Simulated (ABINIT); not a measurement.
# CsI (Pm-3m): G0W0 in ABINIT against the k mesh, part 2 of 2

How does the gap of CsI (Pm-3m) converge in the k mesh?

ABINIT 10.8.3; PBE and many-body steps on it, plane waves. Known limits of the many-body steps: not at the basis limit; no spin-orbit coupling.

So far. Step 4 (Empty states on the mesh, 6×6×6 mesh, 128 bands): On this mesh the gap is 3.883 eV. Step 5 (Screening, 2×2×2 mesh, 118 bands, screening to 130.6 eV): Local fields lower ε∞ by 16 %. On a Γ-centred mesh this coarse the value itself is usually too large, while a short band sum pulls it down.

### Step 8. 4×4×4

The self-energy is evaluated for the states that the input lists, and the levels follow from it, in one-shot runs by the linearised quasiparticle equation.

This step: G0W0 on PBE, plane waves, norm-conserving pseudopotentials.

Contents of run.abi:

```
acell 3*1.0 Angstrom
rprim 
  4.566700000000 0.000000000000 0.000000000000
  0.000000000000 4.566700000000 0.000000000000
  0.000000000000 0.000000000000 4.566700000000
ntypat 2
znucl 55 53
natom 2
typat 1 2
xred 
  0.000000000000 0.000000000000 0.000000000000
  0.500000000000 0.500000000000 0.500000000000
pp_dirpath "pseudos"
pseudos "Cs.upf, I.upf"
ecut 31
ngkpt 4 4 4
nshiftk 1
shiftk 0 0 0
kptopt 1
chksymbreak 0
istwfk *1
occopt 1
irdwfk 1
optdriver 4
nband 118
gwcalctyp 0
ecutsigx 31
symsigma 1
nkptgw 2
kptgw 
  0.5000000000 0.5000000000 0.0000000000
  0.0000000000 0.0000000000 0.0000000000
bdgw 
  6 10
  6 11
ecuteps 4.8
irdscr 1
ppmodel 1
indata_prefix "in"
outdata_prefix "out"
tmpdata_prefix "tmp"
```

Started as:

```
$ OMP_NUM_THREADS=1 mpirun -n 4 abinit run.abi > log
```

Numbers of over 12 decimals in the logs are rounded to 6 here.

The log of the run:

```text
.Version 10.8.3 of ABINIT. v10.8.2 released Aug 2026.

 Symmetries : space group Pm -3 m (#221); Bravais cP (primitive cubic)
[... echo of the input left out ...]
== DATASET  1 ==================================================================
-   mpi_nproc: 4, omp_nthreads: 1 (-1 if OMP is not activated)

--- !DatasetInfo
iteration_state: {dtset: 1, }
dimensions: {natom: 2, nkpt: 10, mband: 118, nsppol: 1, nspinor: 1, nspden: 1, mpw: 5400, }
cutoff_energies: {ecut:  31.0, pawecutdg:  -1.0, }
electrons: {nelect:   1.60000000E+01, charge:   0.00000000E+00, occopt:   1.00000000E+00, tsmear:   1.00000000E-02, }

 SIGMA: Calculation of the GW corrections

 Based on a program developped by R.W. Godby, V. Olevano, G. Onida, and L. Reining.
 Incorporated in ABINIT by V. Olevano, G.-M. Rignanese, and M. Torrent.
.Using double precision arithmetic ; gwpc =  8

[... cell and pseudopotentials left out ...]
--------------------------------------------------------------------------------

 ==== K-mesh for the wavefunctions ====
 Number of points in the irreducible wedge :    10
[... list of points left out ...]
 Together with 48 symmetry operations and time-reversal symmetry
 yields    64 points in the full Brillouin Zone.

 ==== Q-mesh for screening function ====
 Number of points in the irreducible wedge :    10
[... list of points left out ...]
 Together with 48 symmetry operations and time-reversal symmetry
 yields    64 points in the full Brillouin Zone.

 vcoul_init : cutoff-mode = AUXILIARY_FUNCTION
 q-points for optical limit:   1
     1)      0.000010    0.000020    0.000030
 setmesh: FFT mesh size selected  =    45x   45x   45
          total number of points  =        91125

 Number of electrons calculated from density =   16.0000; Expected =   16.0000
[...]
number of omega for Sigma on real axis              0
 max omega for Sigma on real axis  [eV]           0.00
 zcut for avoiding poles [eV]                     0.10

 EPSILON^-1 parameters (SCR file):
 dimension of the eps^-1 matrix on file            341
 dimension of the eps^-1 matrix used               341
 number of plane-waves for wavefunctions          5257
 number of bands                                   118
 number of q-points in IBZ                          10
 number of frequencies                               2
 number of real frequencies                          1
 number of imag frequencies                          1

 matrix elements of self-energy operator (all in [eV])

 Perturbative Calculation

--- !SelfEnergy_ee
iteration_state: {dtset: 1, }
kpoint     : [   0.500,    0.500,    0.000, ]
spin       : 1
KS_gap     :    4.255
QP_gap     :    5.995
Delta_QP_KS:    1.740
data: !SigmaeeData |
     Band     E0 <VxcDFT>   SigX SigC(E0)      Z dSigC/dE  Sig(E)    E-E0       E
        6   0.521 -10.693 -14.016   1.666   0.798  -0.254 -12.014  -1.322  -0.801
        7   0.521 -10.693 -14.016   1.666   0.798  -0.254 -12.014  -1.322  -0.801
        8   1.377 -11.175 -14.175   1.511   0.802  -0.247 -12.369  -1.194   0.183
[...]
--- !SelfEnergy_ee
iteration_state: {dtset: 1, }
kpoint     : [   0.000,    0.000,    0.000, ]
spin       : 1
KS_gap     :    3.968
QP_gap     :    5.694
Delta_QP_KS:    1.726
data: !SigmaeeData |
     Band     E0 <VxcDFT>   SigX SigC(E0)      Z dSigC/dE  Sig(E)    E-E0       E
[...]
10   5.570  -6.929  -3.251  -2.999   0.841  -0.190  -6.358   0.571   6.141
       11   5.570  -6.929  -3.251  -2.999   0.841  -0.190  -6.358   0.571   6.141

== END DATASET(S) ==============================================================
================================================================================

 -outvars: echo values of variables after computation  --------
           etotal      0.0000000000E+00
            nband         118
             nkpt          10
          spgroup         221
 [... the other variables as echoed above ...]

 Calculation completed.
```

Run time: 23 s. Hardware: 4 MPI ranks of Intel Xeon Platinum 8488C (Sapphire Rapids), shared host; peak memory 1.4 GiB.

This step gave:

```yaml
g0w0_gap_on_the_points_computed: 5.596 eV
starting_gap_on_the_mesh: 3.883 eV
k_of_the_valence_top: 0.5, 0.5, 0
k_of_the_conduction_bottom: 0, 0, 0
z_at_the_valence_top: 0.802
z_at_the_conduction_bottom: 0.845
least_direct_g0w0_gap_on_the_computed_points: 5.694 eV
```

The gap on the mesh goes from 3.88 eV to 5.60 eV, a correction of +1.71 eV.

### Step 9. Screening, 6×6×6 mesh, 118 bands, screening to 130.6 eV

This step: RPA screening on PBE, plane waves, norm-conserving pseudopotentials.

run.abi: that of step 8 with these lines changed.

```diff
@@ -15,3 +15,3 @@
 ecut 31
-ngkpt 4 4 4
+ngkpt 6 6 6
 nshiftk 1
@@ -23,17 +23,8 @@
 irdwfk 1
-optdriver 4
+optdriver 3
 nband 118
-gwcalctyp 0
-ecutsigx 31
-symsigma 1
-nkptgw 2
-kptgw 
-  0.5000000000 0.5000000000 0.0000000000
-  0.0000000000 0.0000000000 0.0000000000
-bdgw 
-  6 10
-  6 11
 ecuteps 4.8
-irdscr 1
-ppmodel 1
+inclvkb 2
+awtr 1
+symchi 1
 indata_prefix "in"
```

The log of the run:

```text
.Version 10.8.3 of ABINIT. v10.8.2 released Aug 2026.

 Symmetries : space group Pm -3 m (#221); Bravais cP (primitive cubic)
[... echo of the input left out ...]
== DATASET  1 ==================================================================
-   mpi_nproc: 4, omp_nthreads: 1 (-1 if OMP is not activated)

--- !DatasetInfo
iteration_state: {dtset: 1, }
dimensions: {natom: 2, nkpt: 20, mband: 118, nsppol: 1, nspinor: 1, nspden: 1, mpw: 5400, }
cutoff_energies: {ecut:  31.0, pawecutdg:  -1.0, }
[...]
--------------------------------------------------------------------------------
[... chi0 elements left out ...]
 For q-point:  0.000010 0.000020 0.000030
  dielectric constant =   3.0675
  dielectric constant without local fields =   3.7427

  Average fulfillment of the sum rule on Im[epsilon] for q-point    1 :     89.72  [%]
[... wings left out ...]
  q-point number  2        q = ( 0.166667, 0.000000, 0.000000) [r.l.u.]
--------------------------------------------------------------------------------
[... chi0 elements left out ...]
  Average fulfillment of the sum rule on Im[epsilon] for q-point    2 :    106.09  [%]

 [... 18 further q-points ...]
```

Wall time 3.7 min (4 MPI ranks); peak memory 2.3 GiB.

This step gave:

```yaml
eps_infinity_with_local_fields_on_this_mesh_along_the_program_s_q_direction: 3.067
the_same_without_local_fields: 3.743
plasma_frequency: 15.22 eV
plane_waves_in_the_screening_matrix: 341
```

### Step 10. 6×6×6

This step: G0W0 on PBE, plane waves, norm-conserving pseudopotentials.

run.abi: that of step 9 with these lines changed.

```diff
@@ -23,8 +23,17 @@
 irdwfk 1
-optdriver 3
+optdriver 4
 nband 118
+gwcalctyp 0
+ecutsigx 31
+symsigma 1
+nkptgw 2
+kptgw 
+  0.5000000000 0.5000000000 0.0000000000
+  0.0000000000 0.0000000000 0.0000000000
+bdgw 
+  6 10
+  6 11
 ecuteps 4.8
-inclvkb 2
-awtr 1
-symchi 1
+irdscr 1
+ppmodel 1
 indata_prefix "in"
```

The log of the run:

```text
.Version 10.8.3 of ABINIT. v10.8.2 released Aug 2026.

 Symmetries : space group Pm -3 m (#221); Bravais cP (primitive cubic)
[... echo of the input left out ...]
== DATASET  1 ==================================================================
-   mpi_nproc: 4, omp_nthreads: 1 (-1 if OMP is not activated)

--- !DatasetInfo
iteration_state: {dtset: 1, }
dimensions: {natom: 2, nkpt: 20, mband: 118, nsppol: 1, nspinor: 1, nspden: 1, mpw: 5400, }
cutoff_energies: {ecut:  31.0, pawecutdg:  -1.0, }
[...]
Band     E0 <VxcDFT>   SigX SigC(E0)      Z dSigC/dE  Sig(E)    E-E0       E
[...]
10   5.570  -6.930  -3.272  -2.987   0.841  -0.189  -6.366   0.565   6.135
       11   5.570  -6.930  -3.272  -2.987   0.841  -0.189  -6.366   0.565   6.135

== END DATASET(S) ==============================================================
================================================================================

 -outvars: echo values of variables after computation  --------
           etotal      0.0000000000E+00
            nband         118
             nkpt          20
          spgroup         221
 [... the other variables as echoed above ...]

 Calculation completed.
```

Wall time 47 s (4 MPI ranks); peak memory 2.6 GiB.

Numbers from this step:

- G0W0 gap on the points computed: 5.599 eV
- starting gap on the mesh: 3.883 eV
- k of the valence top: 0.5, 0.5, 0
- k of the conduction bottom: 0, 0, 0
- least direct G0W0 gap on the computed points: 5.696 eV

Against the run before, the gap moves by +0.003 eV.

### Step 11. Side by side

Times are wall times on 4 MPI ranks of Intel Xeon Platinum 8488C (Sapphire Rapids), shared host, good to a factor of about two. A run's time includes the screening step that it read.

```csv
run,mesh,bands,screening cutoff (eV),DFT gap (eV),gap on the mesh (eV),direct (eV),ε∞ used,time
2×2×2,2×2×2,118,130.6,3.883,5.416,5.506,3.98,17 s
4×4×4,4×4×4,118,130.6,3.883,5.596,5.694,3.12,61 s
6×6×6,6×6×6,118,130.6,3.883,5.599,5.696,3.07,4.5 min
```

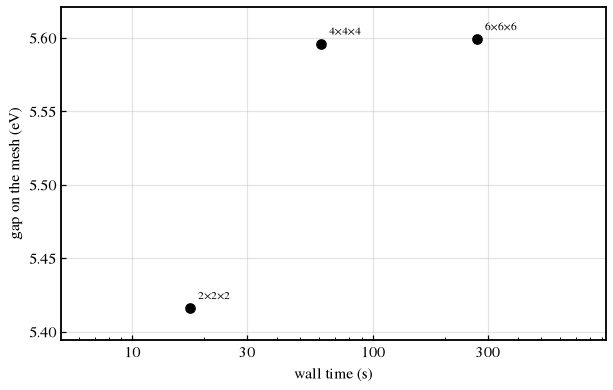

Result against wall time.

### Step 12. Results

```json
{
 "2×2×2": "5.416 eV",
 "4×4×4": "5.596 eV",
 "6×6×6": "5.599 eV",
 "known limits": "not at the basis limit; no spin-orbit coupling; coarse k mesh"
}
```

**Reading.** The setting moved: k mesh. From 2×2×2 to 6×6×6 the gap moves by +0.18 eV, for 15 times the time. It holds to 0.03 eV from 4×4×4 on. Bands and screening cutoff are coupled, so a series along one setting does not show full convergence. Bands and cutoff are finite, so the gap is not at the basis limit. The miss can reach some tenths of an eV and take either sign; the mesh is an error of its own. In the G0W0 runs levels were corrected at 2 k points alone, so a gap called «on the mesh» is the least over those, and an edge elsewhere would be missed. The 2×2×2 mesh is coarse for this cell, which bears on the long-range parts of exchange and screening. The many-body steps are scalar-relativistic: spin-orbit coupling is not in them.

[Paths, hosts, dates, memory and timing lines, banners, echoed tables and standing remarks are left out of the program output.]

[Logs are printed without paths, hosts, clocks, repeated set-up lines and the standing remarks that a program may print on its own settings, such as how far it seeks lower states.]

[Runs of the session that timed out or met a known fault of the program may be left out.]

[Hosts, paths, dates, database ids (printed as entryN), source tags and the programs' standing remarks are cut or masked in the printed files.]

[G0W0 gaps are taken among the corrected bands and points alone; a level outside them can change the order at an edge.]

[Where the unnamed code stands beside ABINIT at settings called matched, ABINIT's density can come from a denser mesh and the files from another edition; pairs whose starting gaps differed by over 0.03 eV were left out, so agreement reads better than it is.]
